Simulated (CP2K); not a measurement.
# NF3 (nitrogen trifluoride): PBE/cc-pVTZ

What is the vertical ionisation energy of NF3 (nitrogen trifluoride) at PBE/cc-pVTZ? 

The results are computed with CP2K 2026.2.

**The experiment to reproduce.**

From NIST CCCBDB, for the gas: dipole moment 0.23 D.

The runs below are set against these values where they give the same quantity.

**1. The structure to begin with**

NF3: 4 atoms, total charge 0, spin state singlet. SMILES: `FN(F)F`. Geometry: relaxed at PBE0-D4/def2-TZVP.

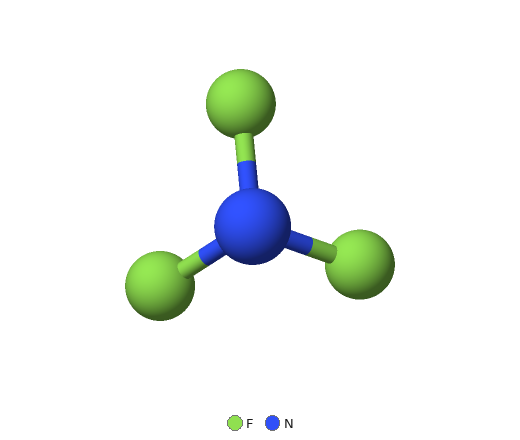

The structure, seen from a chosen angle (fluorine green, nitrogen blue).

**2. A single-point energy at PBE/cc-pVTZ**

qs.inp reads:

```
&FORCE_EVAL
 METHOD QUICKSTEP
 &DFT
  BASIS_SET_FILE_NAME ./cc_pvtz.basis
  POTENTIAL_FILE_NAME POTENTIAL
  &QS
   METHOD GAPW
   EPS_DEFAULT 1.0E-10
  &END QS
  &MGRID
   CUTOFF 280
   REL_CUTOFF 50
   NGRIDS 4
  &END MGRID
  &POISSON
   PERIODIC NONE
   POISSON_SOLVER MULTIPOLE
  &END POISSON
  # SCF settings
  &SCF
   SCF_GUESS ATOMIC
   EPS_SCF 1.0E-07
   MAX_SCF 80
   ADDED_MOS 3
   &DIAGONALIZATION
    ALGORITHM STANDARD
   &END DIAGONALIZATION
   &MIXING
    METHOD DIRECT_P_MIXING
    ALPHA 0.4
   &END MIXING
  &END SCF
  # functional
  &XC
   &XC_FUNCTIONAL
    &GGA_X_PBE
    &END GGA_X_PBE
    &GGA_C_PBE
    &END GGA_C_PBE
   &END XC_FUNCTIONAL
  &END XC
  # extra output
  &PRINT
   &MOMENTS
    PERIODIC F
    REFERENCE COM
    MAX_MOMENT 1
   &END MOMENTS
   &MO ON
    ENERGIES T
    OCCUPATION_NUMBERS T
    NDIGITS 6
    &EACH
     QS_SCF 0
    &END EACH
    ADD_LAST NUMERIC
   &END MO
   &LOWDIN ON
   &END LOWDIN
   &HIRSHFELD OFF
   &END HIRSHFELD
  &END PRINT
 &END DFT
 &SUBSYS
  &CELL
   ABC 8.3 9.1 8.6
   PERIODIC NONE
  &END CELL
  &COORD
   F      0.614010     0.000340     1.066930
   N      0.353420    -0.074150    -0.266250
   F     -0.636280    -1.006490    -0.312240
   F     -0.331150     1.080310    -0.488440
  &END COORD
  &TOPOLOGY
   &CENTER_COORDINATES
   &END CENTER_COORDINATES
  &END TOPOLOGY
  &KIND F
   BASIS_SET cc-pVTZ
   POTENTIAL ALL
   LEBEDEV_GRID 194
   RADIAL_GRID 100
  &END KIND
  &KIND N
   BASIS_SET cc-pVTZ
   POTENTIAL ALL
   LEBEDEV_GRID 194
   RADIAL_GRID 100
  &END KIND
 &END SUBSYS
&END FORCE_EVAL
&GLOBAL
 PROJECT qs
 RUN_TYPE ENERGY
 PRINT_LEVEL MEDIUM
&END GLOBAL
```

Command:

```
$ OMP_NUM_THREADS=1 cp2k.psmp qs.inp > qs.out
```

The program printed:

```text
CP2K| version string:                                       CP2K version 2026.2
[...]
 GLOBAL| Method name                                                        CP2K
[...]
 GLOBAL| Run type                                                         ENERGY
[...]
 DFT| Spin restricted Kohn-Sham (RKS) calculation                            RKS
 DFT| Multiplicity                                                             1
[...]
 DFT| Charge                                                                   0
[...]
 FUNCTIONAL| GGA_X_PBE:
[...]
 FUNCTIONAL| GGA_C_PBE:
[...]
 QS| Method:                                                                GAPW
[...]
 QS| Density cutoff [a.u.]:                                                140.0
[...]
 QS| Relative density cutoff [a.u.]:                                        25.0
[...]
                             - Atoms:                                          4
[...]
                             - Spherical basis functions:                    120
[...]
 Number of electrons:                                                         34
[...]
     1 P_Mix/Diag. 0.40E+00    0.8     0.88810435      -354.4909829521 -3.54E+02
[...]
    16 DIIS/Diag.  0.56E-07    0.8     0.00000009      -353.9049715117 -6.25E-13
  *** SCF run converged in    16 steps ***
[...]
  Overlap energy of the core charge distribution:               0.00000000009658
  Self energy of the core charge distribution:               -361.48974579757913
  Core Hamiltonian energy:                                    -21.60464490970318
  Hartree energy:                                              53.31100821599813
  Exchange-correlation energy:                                -15.75303504921352
[...]
                     Mulliken Population Analysis
 #  Atom  Element  Kind  Atomic population                           Net charge
       1     F        1          9.090072                             -0.090072
       2     N        2          6.729867                              0.270133
       3     F        1          9.090031                             -0.090031
       4     F        1          9.090030                             -0.090030
 # Total charge                             34.000000                 -0.000000
[...]
  Dipole moment [Debye]
    X=  0.1986182E-01 Y= -0.4264239E-02 Z= -0.1548597E-01  Total=      0.0255439
 ENERGY| Total FORCE_EVAL ( QS ) energy [hartree]           -353.904971511730309
[...]
```

Wall time 14 s (1 thread of Arm Neoverse V1, shared host); peak memory 0.43 GiB.

**3. The doublet cation**

job.inp reads:

```
&GLOBAL
 PROJECT_NAME job
 RUN_TYPE ENERGY
 PRINT_LEVEL MEDIUM
&END

&FORCE_EVAL
 METHOD Quickstep
 &DFT
  BASIS_SET_FILE_NAME ./cc_pvtz.basis
  POTENTIAL_FILE_NAME POTENTIAL
  CHARGE 1
  MULTIPLICITY 2
  LSD T
  # Quickstep
  &QS
   METHOD GAPW
   EPS_DEFAULT 1.0E-10
  &END
  &MGRID
   CUTOFF 280
   REL_CUTOFF 50
   NGRIDS 4
  &END
  &POISSON
   PERIODIC NONE
   POISSON_SOLVER MULTIPOLE
  &END
  &SCF
   SCF_GUESS ATOMIC
   EPS_SCF 1.0E-06
   MAX_SCF 40
   &OT ON
    MINIMIZER DIIS
    PRECONDITIONER FULL_SINGLE_INVERSE
   &END
   &OUTER_SCF
    EPS_SCF 1.0E-06
    MAX_SCF 10
   &END
  &END
  # functional
  &XC
   &XC_FUNCTIONAL
    &GGA_X_PBE
    &END
    &GGA_C_PBE
    &END
   &END
  &END
  &PRINT
   &MOMENTS
    PERIODIC F
    REFERENCE COM
    MAX_MOMENT 1
   &END
   &MO_CUBES
    NLUMO 1
    NHOMO -1
    WRITE_CUBE F
   &END
   &LOWDIN ON
   &END
   &HIRSHFELD OFF
   &END
   &MO_MOLDEN ON
    NDIGITS 8
    NLUMO 1
   &END
  &END
 &END
 &SUBSYS
  &CELL
   ABC [angstrom] 8.3 9.1 8.6
   PERIODIC NONE
  &END
  &COORD
   F      0.614010     0.000340     1.066930
   N      0.353420    -0.074150    -0.266250
   F     -0.636280    -1.006490    -0.312240
   F     -0.331150     1.080310    -0.488440
  &END
  &TOPOLOGY
   &CENTER_COORDINATES
   &END
  &END
  &KIND F
   BASIS_SET cc-pVTZ
   POTENTIAL ALL
   LEBEDEV_GRID 194
   RADIAL_GRID 100
  &END
  &KIND N
   BASIS_SET cc-pVTZ
   POTENTIAL ALL
   LEBEDEV_GRID 194
   RADIAL_GRID 100
  &END
 &END
&END
```

Command:

```
$ OMP_NUM_THREADS=1 cp2k.psmp -i job.inp > job.out 2>&1
```

The program printed:

```text
CP2K| version string:                                       CP2K version 2026.2
[...]
 GLOBAL| Method name                                                        CP2K
[...]
 GLOBAL| Run type                                                         ENERGY
[...]
 DFT| Spin unrestricted (spin-polarized) Kohn-Sham calculation               UKS
 DFT| Multiplicity                                                             2
[...]
 DFT| Charge                                                                   1
[...]
 FUNCTIONAL| GGA_X_PBE:
[...]
 FUNCTIONAL| GGA_C_PBE:
[...]
 QS| Method:                                                                GAPW
[...]
 QS| Density cutoff [a.u.]:                                                140.0
[...]
 QS| Relative density cutoff [a.u.]:                                        25.0
[...]
                             - Atoms:                                          4
[...]
                             - Spherical basis functions:                    120
[...]
 Number of electrons:                                                         17
[...]
     1 OT DIIS     0.80E-01    1.5     0.27425875      -325.3760097535 -3.25E+02
[...]
    18 OT DIIS     0.80E-01    1.5     0.00000097      -353.4355256653 -7.14E-10
  *** SCF run converged in    18 steps ***
[...]
  Overlap energy of the core charge distribution:               0.00000000009658
  Self energy of the core charge distribution:               -361.48974579757913
  Core Hamiltonian energy:                                    -22.48027221948688
  Hartree energy:                                              54.10856683173174
  Exchange-correlation energy:                                -15.31515178524711
[...]
                     Mulliken Population Analysis
 #  Atom  Element  Kind  Atomic population (alpha,beta) Net charge  Spin moment
       1     F        1         4.522126     4.336158     0.141716     0.185968
       2     N        2         3.433737     2.991464     0.574799     0.442274
       3     F        1         4.522097     4.336289     0.141614     0.185808
       4     F        1         4.522040     4.336089     0.141871     0.185951
 # Total charge and spin       17.000000    16.000000     1.000000     1.000000
[...]
  Dipole moment [Debye]
    X=  0.6312590E+00 Y= -0.1322049E+00 Z= -0.4729341E+00  Total=      0.7997705
[...]
 HOMO - LUMO gap [eV] :    1.630962
 ENERGY| Total FORCE_EVAL ( QS ) energy [hartree]           -353.435525665330431
[...]
```

Wall time 10 min (1 thread of Arm Neoverse V1, shared host); peak memory 0.52 GiB.

**4. Outcome**

Level: PBE/cc-pVTZ.

```
                                          quantity          value
                         singlet NF3: total energy  -353.90497 Eh
                        singlet NF3: dipole moment         0.03 D
                          singlet NF3: HOMO energy       -8.12 eV
                          singlet NF3: LUMO energy       -0.46 eV
                        singlet NF3: HOMO–LUMO gap        7.66 eV
                      doublet cation: total energy  -353.43553 Eh
doublet cation: HOMO energy (highest over α and β)      -18.84 eV
 doublet cation: LUMO energy (lowest over α and β)      -17.39 eV
                              doublet cation: ⟨S²⟩          0.753
vertical ionisation energy (to the doublet cation)      12.774 eV
```

In words: Removing an electron at fixed nuclei costs 12.77 eV (1233 kJ/mol). The negative HOMO energy of the first species, 8.12 eV, lies 4.66 eV below that difference. At PBE/cc-pVTZ: The measured dipole moment is 0.23 D (NIST CCCBDB); the computed value is 0.20 D (89 %) too low.
